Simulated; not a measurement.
# The band structure of LiMoN₂, by shell

LiMoN₂ in the trigonal space group R3m, a = 2.891 Å and c = 15.897 Å. Computed with LDA (a plane-wave cutoff of 420 eV and 10 × 10 × 10 k-points). The size of the dots shows how much of each state lies on each shell, as shares of the weight projected on atoms.

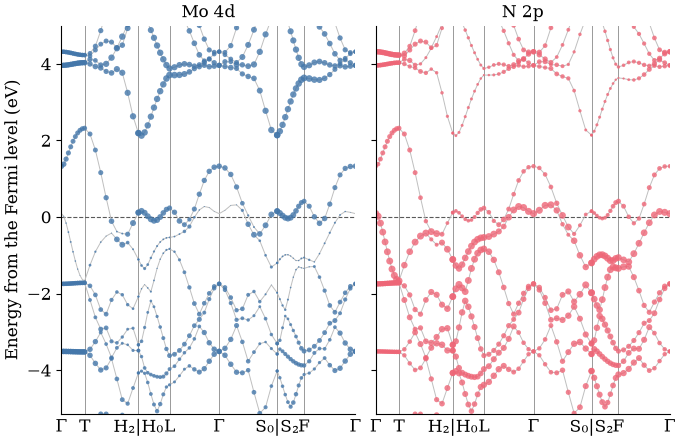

Within 0.3 eV of the Fermi level the states on these lines have 55 % of their weight on N 2p and 45 % on Mo 4d. Spin–orbit coupling isn't included. Whether LiMoN₂ takes this structure at room conditions isn't tested here.

Measured cost: 4.9 s on 4 threads of Arm Neoverse V2, shared host (SCF and bands, LDA, LiMoN2, 4 atoms, k-mesh 10×10×10, cutoff 420 eV).
